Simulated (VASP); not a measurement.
# AlN: density of states

AlN, hexagonal, space group P6₃mc (No. 186), a = 3.105 Å and c = 4.974 Å. Computed with r²SCAN in VASP (a plane-wave cutoff of 520 eV and 17 × 17 × 10 k-points). The cell was relaxed with r²SCAN. Zero is the top of the valence band.

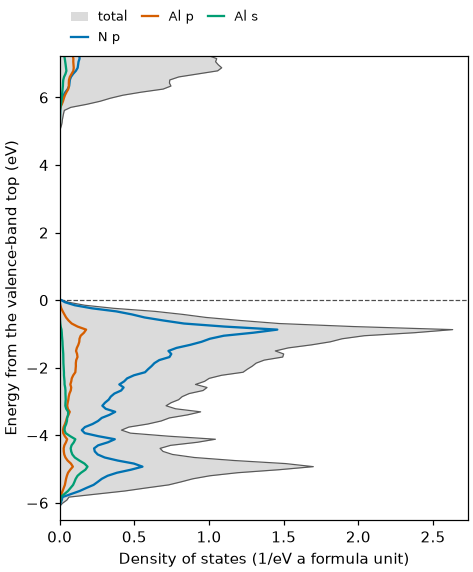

Between 0 and 4.93 eV the mesh has no states: that is the gap. From about −6.0 eV up to zero the filled states follow one another without a break and hold 6 electrons a formula unit; taken together they are mainly N p (about 45 %). The run's other 2 electrons a formula unit lie deeper. Gaps from r²SCAN tend to fall short of measured ones. Just above the gap the states are so sparse that the curve seems empty up to about 5.3 eV. Shares are parts of the total, and like the curves by orbital they count only what lies inside spheres round the atoms.

Cost of the run (VASP, SCF and DOS, r2SCAN, AlN, 4 atoms, k-mesh 17×17×10, cutoff 520 eV): 5.7 min of wall time on 2 MPI ranks of AMD EPYC 9R14 (Zen 4), shared host.
